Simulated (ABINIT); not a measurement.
# Quasiparticle gap of AlAs (F-43m) in ABINIT, part 2 of 3

Aim: the G0W0 gap of AlAs (F-43m) on PBE, step by step.

ABINIT 10.8.3; PBE and many-body steps on it, plane waves. Known limits of the many-body steps: not at the basis limit; exchange with frozen shells missing; no spin-orbit coupling; coarse k mesh.

So far. Step 2 (Ground state): The gap is indirect, with the least direct gap 0.61 eV higher.

## Step 3: Bands along the symmetry lines

Level of this step: DFT, PBE, plane waves, norm-conserving pseudopotentials (ABINIT).

Levels along a band path, at the cheap level, show where the edges lie and whether the meshes to come will hold them.

File run.abi:

```
acell 3*1.0 Angstrom
rprim 
  0.000000000000 2.830400000000 2.830400000000
  2.830400000000 0.000000000000 2.830400000000
  2.830400000000 2.830400000000 -0.000000000000
ntypat 2
znucl 13 33
natom 2
typat 1 2
xred 
  0.000000000000 0.000000000000 0.000000000000
  0.250000000000 0.250000000000 0.250000000000
pp_dirpath "pseudos"
pseudos "Al.upf, As.upf"
ecut 38
iscf -2
irdden 1
kptopt 0
nkpt 50
kpt 
  0.00000000 0.00000000 0.00000000
  -0.06250000 -0.06250000 0.00000000
  -0.12500000 -0.12500000 0.00000000
  -0.18750000 -0.18750000 0.00000000
  -0.25000000 -0.25000000 0.00000000
  -0.31250000 -0.31250000 0.00000000
  -0.37500000 -0.37500000 0.00000000
  -0.43750000 -0.43750000 0.00000000
  -0.50000000 -0.50000000 0.00000000
  -0.48437500 -0.48437500 0.03125000
  -0.46875000 -0.46875000 0.06250000
  -0.45312500 -0.45312500 0.09375000
  -0.43750000 -0.43750000 0.12500000
  -0.42187500 -0.42187500 0.15625000
  -0.40625000 -0.40625000 0.18750000
  -0.39062500 -0.39062500 0.21875000
  -0.37500000 -0.37500000 0.25000000
  -0.37500000 0.00000000 0.37500000
  -0.32812500 0.00000000 0.32812500
  -0.28125000 0.00000000 0.28125000
  -0.23437500 0.00000000 0.23437500
  -0.18750000 0.00000000 0.18750000
  -0.14062500 0.00000000 0.14062500
  -0.09375000 0.00000000 0.09375000
  -0.04687500 0.00000000 0.04687500
  0.00000000 0.00000000 0.00000000
  0.00000000 0.00000000 0.06250000
  0.00000000 0.00000000 0.12500000
  0.00000000 0.00000000 0.18750000
  0.00000000 0.00000000 0.25000000
  0.00000000 0.00000000 0.31250000
  0.00000000 0.00000000 0.37500000
  0.00000000 0.00000000 0.43750000
  -0.00000000 -0.00000000 0.50000000
  -0.06250000 -0.03125000 0.46875000
  -0.12500000 -0.06250000 0.43750000
  -0.18750000 -0.09375000 0.40625000
  -0.25000000 -0.12500000 0.37500000
  -0.31250000 -0.15625000 0.34375000
  -0.37500000 -0.18750000 0.31250000
  -0.43750000 -0.21875000 0.28125000
  -0.50000000 -0.25000000 0.25000000
  -0.50000000 -0.28125000 0.21875000
  -0.50000000 -0.31250000 0.18750000
  -0.50000000 -0.34375000 0.15625000
  -0.50000000 -0.37500000 0.12500000
  -0.50000000 -0.40625000 0.09375000
  -0.50000000 -0.43750000 0.06250000
  -0.50000000 -0.46875000 0.03125000
  -0.50000000 -0.50000000 0.00000000
istwfk *1
nband 16
nbdbuf 2
tolwfr 1e-08
nstep 40
prtwf 0
prtvol 0
indata_prefix "in"
outdata_prefix "out"
tmpdata_prefix "tmp"
```

Command:

```
OMP_NUM_THREADS=1 mpirun -n 4 abinit run.abi > log
```

Numbers of over 12 decimals in the logs are rounded to 6 here.

The program printed:

```text
.Version 10.8.3 of ABINIT. v10.8.2 released Aug 2026.

 Symmetries : space group F-4 3 m (#216); Bravais cF (face-center cubic)
[... echo of the input left out ...]
== DATASET  1 ==================================================================
-   mpi_nproc: 4, omp_nthreads: 1 (-1 if OMP is not activated)

--- !DatasetInfo
iteration_state: {dtset: 1, }
dimensions: {natom: 2, nkpt: 50, mband: 16, nsppol: 1, nspinor: 1, nspden: 1, mpw: 3479, }
cutoff_energies: {ecut:  38.0, pawecutdg:  -1.0, }
electrons: {nelect:   1.80000000E+01, charge:   0.00000000E+00, occopt:   1.00000000E+00, tsmear:   1.00000000E-02, }

 Real(R)+Recip(G) space primitive vectors, cartesian coordinates (Bohr,Bohr^-1):
 R(1)=  0.0000000  5.3486808  5.3486808  G(1)= -0.0934810  0.0934810  0.0934810
 R(2)=  5.3486808  0.0000000  5.3486808  G(2)=  0.0934810 -0.0934810  0.0934810
 R(3)=  5.3486808  5.3486808  0.0000000  G(3)=  0.0934810  0.0934810 -0.0934810
 Unit cell volume ucvol=  3.0603426E+02 bohr^3
 Angles (23,13,12)=  6.00000000E+01  6.00000000E+01  6.00000000E+01 degrees

 getcut: wavevector=  0.0000  0.0000  0.0000  ngfft=  45  45  45
         ecut(hartree)=     38.000   => boxcut(ratio)=   2.09621

--- Pseudopotential description ------------------------------------------------
- Al Generated using ONCVPSP code by D. R. Hamann
- 13.00000   3.00000  171031                  znucl, zion, pspdat
12 -101130 2 -1 1876                          pspcod,pspxc,lmax,lloc,mmax
     nproj     2     2     2
  pspatm : epsatm=    4.08140545
         --- l  ekb(1:nproj) -->
             0    5.126667    0.728291
             1    7.287548    0.832437
             2   -2.770497   -0.637722
 pspatm: atomic psp has been read  and splines computed

- As Generated using ONCVPSP code by D. R. Hamann
- 33.00000  15.00000  171031                  znucl, zion, pspdat
12 -101130 2 -1 1358                          pspcod,pspxc,lmax,lloc,mmax
     nproj     2     2     2
  pspatm : epsatm=   28.90894544
         --- l  ekb(1:nproj) -->
[...]
pspatm: atomic psp has been read  and splines computed

--------------------------------------------------------------------------------

================================================================================
 prteigrs : about to open file out_EIG
 Non-SCF case, kpt    1 (  0.00000  0.00000  0.00000), residuals and eigenvalues=
  1.55E-09  1.87E-09  7.87E-09  3.73E-09  6.09E-09  5.20E-09  2.74E-09  5.80E-09
  7.60E-09  7.84E-09  2.91E-09  4.41E-09  9.64E-09  3.43E-09  5.96E-09  4.58E-09
 -1.1350E+00 -1.1350E+00 -1.1350E+00 -1.1346E+00 -1.1346E+00 -3.0493E-01
  1.3128E-01  1.3128E-01  1.3128E-01  2.0643E-01  2.8906E-01  2.8906E-01
  2.8906E-01  4.5805E-01  4.6366E-01  4.6366E-01
 Non-SCF case, kpt    2 ( -0.06250 -0.06250  0.00000), residuals and eigenvalues=
  5.82E-09  1.07E-09  2.88E-09  3.11E-09  5.30E-09  7.33E-09  5.41E-09  2.36E-09
[...]
-1.1350E+00 -1.1350E+00 -1.1350E+00 -1.1346E+00 -1.1346E+00 -3.0304E-01
[...]
2.9726E-01  4.4072E-01  4.6621E-01  4.6930E-01
 Non-SCF case, kpt    3 ( -0.12500 -0.12500  0.00000), residuals and eigenvalues=
[...]
3.1882E-01  4.0317E-01  4.7383E-01  4.9834E-01
[...]
Non-SCF case, kpt   49 ( -0.50000 -0.46875  0.03125), residuals and eigenvalues=
[...]
Non-SCF case, kpt   50 ( -0.50000 -0.50000  0.00000), residuals and eigenvalues=
[...]
-1.1350E+00 -1.1349E+00 -1.1349E+00 -1.1346E+00 -1.1345E+00 -2.3272E-01
 -6.8119E-02  5.1431E-02  5.1431E-02  1.8406E-01  2.1584E-01  5.1072E-01
[...]
--- !ResultsGS
iteration_state: {dtset: 1, }
comment   : Summary of ground state results
lattice_vectors:
- [  0.0000000,   5.3486808,   5.3486808, ]
- [  5.3486808,   0.0000000,   5.3486808, ]
- [  5.3486808,   5.3486808,  -0.0000000, ]
lattice_lengths: [   7.56418,    7.56418,    7.56418, ]
lattice_angles: [ 60.000,  60.000,  60.000, ] # degrees, (23, 13, 12)
lattice_volume:   3.0603426E+02
convergence: {deltae:  0.000E+00, res2:  0.000E+00, residm:  9.979E-09, diffor:  0.000E+00, }
etotal    :  -1.08419062E+02
entropy   :   0.00000000E+00
fermie    :   1.31275568E-01
cartesian_stress_tensor: null
pressure_GPa: null
xred      :
- [  0.0000E+00,   0.0000E+00,   0.0000E+00, Al]
- [  2.5000E-01,   2.5000E-01,   2.5000E-01, As]
cartesian_forces: null
force_length_stats: {min: null, max: null, mean: null, }

 Integrated electronic density in atomic spheres:
 ------------------------------------------------
 Atom  Sphere_radius  Integrated_density
[...]
================================================================================

 ----iterations are completed or convergence reached----

 Mean square residual over all n,k,spin=   50.981E-10; max=  99.785E-10
 reduced coordinates (array xred) for    2 atoms
       0.000000000000      0.000000000000      0.000000000000
       0.250000000000      0.250000000000      0.250000000000

 cartesian coordinates (angstrom) at end:
    1      0.000000     0.000000     0.000000
    2      1.415200     1.415200     1.415200
 length scales=  1.889726125908  1.889726125908  1.889726125908 bohr
              =  1.000000000000  1.000000000000  1.000000000000 angstroms
 prteigrs : about to open file out_EIG
 Eigenvalues (hartree) for nkpt=  50  k points:
 kpt#   1, nband= 16, wtk=  1.00000, kpt=  0.0000  0.0000  0.0000 (reduced coord)
[...]
kpt#   2, nband= 16, wtk=  1.00000, kpt= -0.0625 -0.0625  0.0000 (reduced coord)
[...]
kpt#   3, nband= 16, wtk=  1.00000, kpt= -0.1250 -0.1250  0.0000 (reduced coord)
[...]
kpt#  49, nband= 16, wtk=  1.00000, kpt= -0.5000 -0.4687  0.0313 (reduced coord)
[...]
kpt#  50, nband= 16, wtk=  1.00000, kpt= -0.5000 -0.5000  0.0000 (reduced coord)
  -1.13502   -1.13490   -1.13490   -1.13458   -1.13453   -0.23272   -0.06812    0.05143
   0.05143    0.18406    0.21584    0.51072    0.51072    0.56330    0.59668    0.59803

== END DATASET(S) ==============================================================
================================================================================

 -outvars: echo values of variables after computation  --------
            nband          16
             nkpt          50
          spgroup         216
 [... the other variables as echoed above ...]

 Calculation completed.
```

Wall time 18 s (4 MPI ranks of Arm Neoverse V1, shared host); peak memory 0.29 GiB; 72 s of CPU time.

Numbers from this step:

```yaml
gap: 1.436 eV
k_of_the_valence_top: 0, 0, 0
k_of_the_conduction_bottom: -0.5, -0.5, 0
least_direct_gap: 2.045 eV
```

The gap is 1.436 eV, as in the run before at this level.

The electronic bands at the labelled points (eV, zero at the top of the highest filled band):

```
    point  band 6  band 7  band 8  band 9  band 10  band 11  band 12  band 13
        Γ  -11.87    0.00    0.00    0.00     2.04     4.29     4.29     4.29
        X   -9.90   -5.43   -2.17   -2.17     1.44     2.30    10.33    10.33
        U   -9.94   -5.17   -3.41   -1.80     2.24     4.98     8.18     8.33
jump to K   -9.94   -5.17   -3.41   -1.80     2.24     4.98     8.18     8.33
        Γ  -11.87    0.00    0.00    0.00     2.04     4.29     4.29     4.29
        L  -10.45   -5.57   -0.82   -0.82     2.14     4.69     4.69     7.76
        W   -9.87   -5.08   -3.18   -2.82     4.33     5.65     5.71     6.07
        X   -9.90   -5.43   -2.17   -2.17     1.44     2.30    10.33    10.33
```

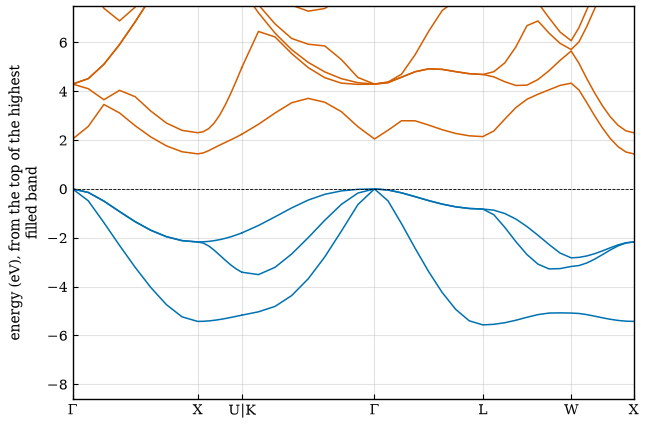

Electronic bands along the path; lines of filled and empty bands in two colours.

## Step 4: Empty states on the mesh, 4×4×4 mesh, 90 bands

The sums over transitions need many empty states on a uniform mesh; this step solves for them.

File run.abi:

```
acell 3*1.0 Angstrom
rprim 
  0.000000000000 2.830400000000 2.830400000000
  2.830400000000 0.000000000000 2.830400000000
  2.830400000000 2.830400000000 -0.000000000000
ntypat 2
znucl 13 33
natom 2
typat 1 2
xred 
  0.000000000000 0.000000000000 0.000000000000
  0.250000000000 0.250000000000 0.250000000000
pp_dirpath "pseudos"
pseudos "Al.upf, As.upf"
ecut 38
ngkpt 4 4 4
nshiftk 1
shiftk 0 0 0
kptopt 1
chksymbreak 0
iscf -2
irdden 1
istwfk *1
nband 90
nbdbuf 8
tolwfr 1e-09
nstep 60
prtvol 0
indata_prefix "in"
outdata_prefix "out"
tmpdata_prefix "tmp"
```

The program printed:

```text
.Version 10.8.3 of ABINIT. v10.8.2 released Aug 2026.

 Symmetries : space group F-4 3 m (#216); Bravais cF (face-center cubic)
[... echo of the input left out ...]
== DATASET  1 ==================================================================
-   mpi_nproc: 4, omp_nthreads: 1 (-1 if OMP is not activated)

--- !DatasetInfo
iteration_state: {dtset: 1, }
dimensions: {natom: 2, nkpt: 8, mband: 90, nsppol: 1, nspinor: 1, nspden: 1, mpw: 3479, }
cutoff_energies: {ecut:  38.0, pawecutdg:  -1.0, }
electrons: {nelect:   1.80000000E+01, charge:   0.00000000E+00, occopt:   1.00000000E+00, tsmear:   1.00000000E-02, }

 Real(R)+Recip(G) space primitive vectors, cartesian coordinates (Bohr,Bohr^-1):
 R(1)=  0.0000000  5.3486808  5.3486808  G(1)= -0.0934810  0.0934810  0.0934810
 R(2)=  5.3486808  0.0000000  5.3486808  G(2)=  0.0934810 -0.0934810  0.0934810
 R(3)=  5.3486808  5.3486808  0.0000000  G(3)=  0.0934810  0.0934810 -0.0934810
 Unit cell volume ucvol=  3.0603426E+02 bohr^3
 Angles (23,13,12)=  6.00000000E+01  6.00000000E+01  6.00000000E+01 degrees

 getcut: wavevector=  0.0000  0.0000  0.0000  ngfft=  45  45  45
         ecut(hartree)=     38.000   => boxcut(ratio)=   2.09621

--- Pseudopotential description ------------------------------------------------
- Al Generated using ONCVPSP code by D. R. Hamann
- 13.00000   3.00000  171031                  znucl, zion, pspdat
12 -101130 2 -1 1876                          pspcod,pspxc,lmax,lloc,mmax
     nproj     2     2     2
  pspatm : epsatm=    4.08140545
         --- l  ekb(1:nproj) -->
             0    5.126667    0.728291
             1    7.287548    0.832437
             2   -2.770497   -0.637722
 pspatm: atomic psp has been read  and splines computed

- As Generated using ONCVPSP code by D. R. Hamann
- 33.00000  15.00000  171031                  znucl, zion, pspdat
12 -101130 2 -1 1358                          pspcod,pspxc,lmax,lloc,mmax
     nproj     2     2     2
  pspatm : epsatm=   28.90894544
         --- l  ekb(1:nproj) -->
[...]
pspatm: atomic psp has been read  and splines computed

--------------------------------------------------------------------------------

================================================================================
 prteigrs : about to open file out_EIG
 Non-SCF case, kpt    1 (  0.00000  0.00000  0.00000), residuals and eigenvalues=
  1.63E-10  3.33E-10  5.36E-10  1.70E-10  1.87E-10  1.40E-10  1.20E-10  2.27E-10
  8.69E-10  1.91E-10  2.36E-10  3.00E-10  7.19E-10  1.69E-10  2.28E-10  5.80E-10
  2.47E-10  3.67E-10  7.18E-10  6.14E-10  3.23E-10  5.31E-10  8.76E-10  2.25E-10
[...]
4.43E-06  5.15E-05
 -1.1350E+00 -1.1350E+00 -1.1350E+00 -1.1346E+00 -1.1346E+00 -3.0493E-01
  1.3128E-01  1.3128E-01  1.3128E-01  2.0643E-01  2.8906E-01  2.8906E-01
  2.8906E-01  4.5805E-01  4.6366E-01  4.6366E-01  5.5245E-01  5.5245E-01
[...]
2.9078E+00  2.9078E+00  2.9078E+00  2.9840E+00  2.9840E+00  2.9846E+00
  2.9846E+00  2.9846E+00  3.0381E+00  3.0381E+00  3.0381E+00  3.0705E+00
 prteigrs : prtvol=0 or 1, do not print more k-points.

--- !ResultsGS
iteration_state: {dtset: 1, }
comment   : Summary of ground state results
lattice_vectors:
- [  0.0000000,   5.3486808,   5.3486808, ]
- [  5.3486808,   0.0000000,   5.3486808, ]
- [  5.3486808,   5.3486808,  -0.0000000, ]
lattice_lengths: [   7.56418,    7.56418,    7.56418, ]
lattice_angles: [ 60.000,  60.000,  60.000, ] # degrees, (23, 13, 12)
lattice_volume:   3.0603426E+02
convergence: {deltae:  0.000E+00, res2:  0.000E+00, residm:  9.988E-10, diffor:  0.000E+00, }
etotal    :  -1.08419062E+02
entropy   :   0.00000000E+00
fermie    :   1.31275568E-01
cartesian_stress_tensor: null
pressure_GPa: null
xred      :
- [  0.0000E+00,   0.0000E+00,   0.0000E+00, Al]
- [  2.5000E-01,   2.5000E-01,   2.5000E-01, As]
cartesian_forces: null
force_length_stats: {min: null, max: null, mean: null, }

 Integrated electronic density in atomic spheres:
 ------------------------------------------------
 Atom  Sphere_radius  Integrated_density
[...]
================================================================================

 ----iterations are completed or convergence reached----

 Mean square residual over all n,k,spin=   47.583E-11; max=  99.883E-11
 reduced coordinates (array xred) for    2 atoms
       0.000000000000      0.000000000000      0.000000000000
       0.250000000000      0.250000000000      0.250000000000

 cartesian coordinates (angstrom) at end:
    1      0.000000     0.000000     0.000000
    2      1.415200     1.415200     1.415200
 length scales=  1.889726125908  1.889726125908  1.889726125908 bohr
              =  1.000000000000  1.000000000000  1.000000000000 angstroms
 prteigrs : about to open file out_EIG
 Eigenvalues (hartree) for nkpt=   8  k points:
 kpt#   1, nband= 90, wtk=  0.01563, kpt=  0.0000  0.0000  0.0000 (reduced coord)
[...]
2.61440    2.74857    2.74857    2.75673    2.75673    2.75673    2.90778    2.90778
   2.90778    2.98399    2.98399    2.98458    2.98458    2.98458    3.03813    3.03813
   3.03814    3.07052
 prteigrs : prtvol=0 or 1, do not print more k-points.

== END DATASET(S) ==============================================================
================================================================================

 -outvars: echo values of variables after computation  --------
            nband          90
             nkpt           8
          spgroup         216
 [... the other variables as echoed above ...]

 Calculation completed.
```

Elapsed: 23 s, on 4 MPI ranks; peak memory 0.3 GiB.

This step gave:

* gap: 1.436 eV
* k of the valence top: 0, 0, 0
* k of the conduction bottom: 0.5, 0.5, 0
* least direct gap: 2.045 eV
* k points computed: 8
* lowest point of the top converged band, above the valence top: 70.1735 eV

On this mesh the gap is 1.436 eV.

## Step 5: Screening, 4×4×4 mesh, 82 bands, screening to 136.1 eV

The RPA dielectric matrix is built and inverted for each q.

This step: RPA screening on PBE, plane waves, norm-conserving pseudopotentials.

run.abi: that of step 4 with these lines changed.

```diff
@@ -20,10 +20,11 @@
 chksymbreak 0
-iscf -2
-irdden 1
 istwfk *1
-nband 90
-nbdbuf 8
-tolwfr 1e-09
-nstep 60
-prtvol 0
+occopt 1
+irdwfk 1
+optdriver 3
+nband 82
+ecuteps 5
+inclvkb 2
+awtr 1
+symchi 1
 indata_prefix "in"
```

The program printed:

```text
.Version 10.8.3 of ABINIT. v10.8.2 released Aug 2026.

 Symmetries : space group F-4 3 m (#216); Bravais cF (face-center cubic)
[... echo of the input left out ...]
== DATASET  1 ==================================================================
-   mpi_nproc: 4, omp_nthreads: 1 (-1 if OMP is not activated)

--- !DatasetInfo
iteration_state: {dtset: 1, }
dimensions: {natom: 2, nkpt: 8, mband: 82, nsppol: 1, nspinor: 1, nspden: 1, mpw: 3479, }
cutoff_energies: {ecut:  38.0, pawecutdg:  -1.0, }
electrons: {nelect:   1.80000000E+01, charge:   0.00000000E+00, occopt:   1.00000000E+00, tsmear:   1.00000000E-02, }

 SCREENING: Calculation of the susceptibility and dielectric matrices

 Based on a program developped by R.W. Godby, V. Olevano, G. Onida, and L. Reining.
 Incorporated in ABINIT by V. Olevano, G.-M. Rignanese, and M. Torrent.
.Using double precision arithmetic ; gwpc =  8

[... cell and pseudopotentials left out ...]
--------------------------------------------------------------------------------

 ==== K-mesh for the wavefunctions ====
 Number of points in the irreducible wedge :     8
[... list of points left out ...]
 Together with 24 symmetry operations and time-reversal symmetry
 yields    64 points in the full Brillouin Zone.

 ==== Q-mesh for the screening function ====
 Number of points in the irreducible wedge :     8
[... list of points left out ...]
 Together with 24 symmetry operations and time-reversal symmetry
 yields    64 points in the full Brillouin Zone.

 setmesh: FFT mesh size selected  =    30x   30x   30
          total number of points  =        27000

 vcoul_init : cutoff-mode = AUXILIARY_FUNCTION
 q-points for optical limit:   1
     1)      0.000010    0.000020    0.000030

- screening: taking advantage of time-reversal symmetry
- Maximum band index for partially occupied states nbvw = 9
- Remaining bands to be divided among processors   nbcw = 73
- Number of bands treated by each node ~18

 Number of electrons calculated from density =   18.0000; Expected =   18.0000
 average of density, n =  0.058817
 r_s =    1.5952
 omega_plasma =   23.3941 [eV]

 calculating chi0 at frequencies [eV] :
  1    0.000000E+00    0.000000E+00
  2    0.000000E+00    2.339413E+01

--------------------------------------------------------------------------------
  q-point number  1        q = ( 0.000000, 0.000000, 0.000000) [r.l.u.]
--------------------------------------------------------------------------------
[... chi0 elements left out ...]
 For q-point:  0.000010 0.000020 0.000030
  dielectric constant =  14.2543
  dielectric constant without local fields =  16.0048

  Average fulfillment of the sum rule on Im[epsilon] for q-point    1 :     56.38  [%]
[... wings left out ...]
  q-point number  2        q = ( 0.250000, 0.000000, 0.000000) [r.l.u.]
--------------------------------------------------------------------------------
[... chi0 elements left out ...]
  Average fulfillment of the sum rule on Im[epsilon] for q-point    2 :     65.80  [%]

 [... 6 further q-points ...]
```

Wall time 17 s (4 MPI ranks); peak memory 0.73 GiB; 69 s of CPU time.

Numbers from this step:

| Quantity | Value |
| --- | --- |
| ε∞ with local fields, on this mesh, along the program's q direction | 14.25 |
| the same without local fields | 16.00 |
| plasma frequency | 23.39 eV |
| plane waves in the screening matrix | 169 |

Local fields lower ε∞ by 11 %. On a Γ-centred mesh this coarse the value itself is usually too large, while a short band sum pulls it down.

(Continued in part 3 of 3.)

[Paths, hosts, dates, memory and timing lines, banners, echoed tables and standing remarks are left out of the program output.]

[Logs are printed without paths, hosts, clocks, repeated set-up lines and the standing remarks that a program may print on its own settings, such as how far it seeks lower states.]

[Runs of the session that timed out or met a known fault of the program may be left out.]

[Hosts, paths, dates, database ids (printed as entryN), source tags and the programs' standing remarks are cut or masked in the printed files.]

[G0W0 gaps are taken among the corrected bands and points alone; a level outside them can change the order at an edge.]

[Where the unnamed code stands beside ABINIT at settings called matched, ABINIT's density can come from a denser mesh and the files from another edition; pairs whose starting gaps differed by over 0.03 eV were left out, so agreement reads better than it is.]
